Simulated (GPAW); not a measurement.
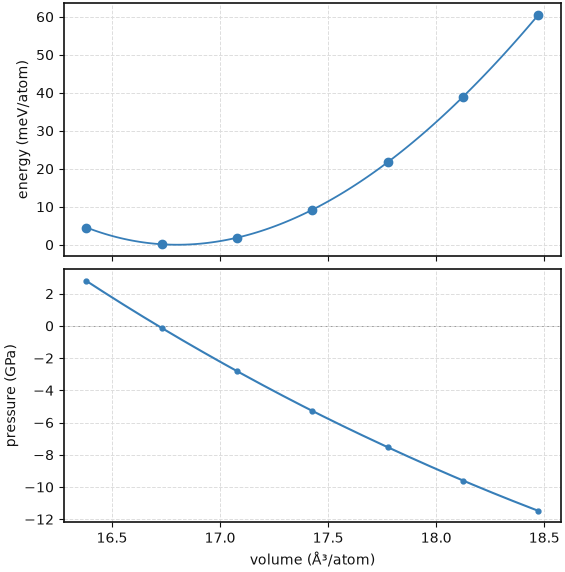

The figure shows the energy and pressure against volume for TaTi₃, space group Fm-3m (No. 225).

Cell as given: a = 4.620 Å, b = 4.620 Å, c = 4.620 Å, α = 60.00°, β = 60.00°, γ = 60.00°; 4 atoms.

How it was computed, with GPAW 26.7.0: PAW DFT in plane waves, on a grid or in atomic orbitals, no spin polarisation; energies at scaled volumes of the given cell, shape and fractions fixed, counted from the fit's minimum, third-order Birch-Murnaghan fit. Level: PBEsol.

- k mesh: 7×7×7
- occupations: Fermi–Dirac
- smearing width: 0.05 eV
- potentials: PAW data sets made by gpaw setup for the functional
- wave cutoff: 600 eV
- program settings: basis pw

The printed pressures vanish at a volume slightly off the minimum of the energy fit, as a finite basis (Pulay stress) and smearing make them.

**Give the fitted equation-of-state parameters.**

A third-order Birch–Murnaghan fit gives V0 = 16.80 Å³/atom, B0 = 134 GPa and B′ = 3.2.

**What does the pressure do across the range?**

It falls from 2.79 GPa at volume 16.38 Å³/atom to −11.48 GPa at 18.47 Å³/atom, and changes sign near 16.71 Å³/atom.

Cost: the PBEsol equation of state behind this (4 atoms in its input) took 5.1 min (wall time) on one thread of AMD EPYC 7R43 (Zen 3). The host was shared, so the time is rough.
